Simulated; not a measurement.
# Band structures of MoSe₂ and WSe₂

MoSe₂ and WSe₂ in one structure type (P6₃/mmc), both from an LDA calculation with spin–orbit coupling by the program. They differ in one element alone, Mo and W, which stand in one column of the periodic table. Each panel has its zero at its own valence-band top.

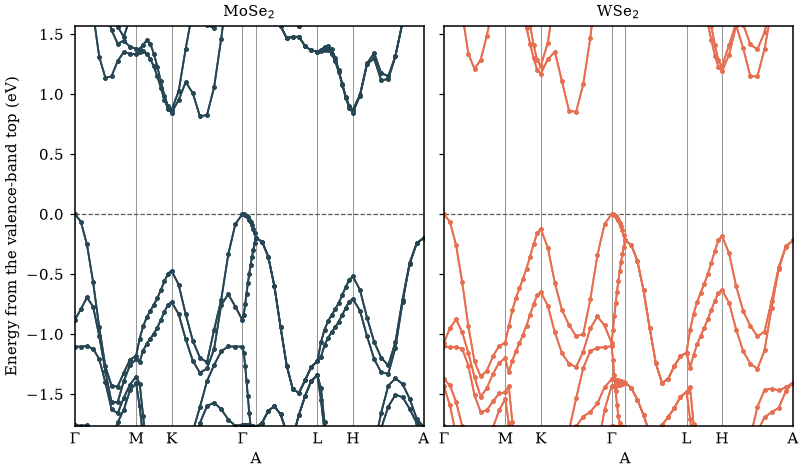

```
compound  a (Å)  gap on the path (eV)      kind  valence top                               conduction bottom
   MoSe₂   3.29                  0.81  indirect            Γ  between K and Γ (about 40 % of the way from K)
    WSe₂   3.29                  0.85  indirect            Γ  between K and Γ (about 50 % of the way from K)
```

From MoSe₂ to WSe₂ the gap rises, from 0.81 to 0.85 eV. Both gaps are indirect on this path. Spin–orbit coupling is included.

Wall times of the underlying runs (SCF and bands, LDA, spin-orbit, 6 atoms, k-mesh 6×6×2, cutoff 420 eV), all on 1 × NVIDIA H100 80GB HBM3 (shared by up to 6 runs) with 3 threads of AMD EPYC 7R13 (Zen 3), shared host:

| formula | wall time |
| --- | --- |
| MoSe2 | 13 s |
| WSe2 | 13 s |
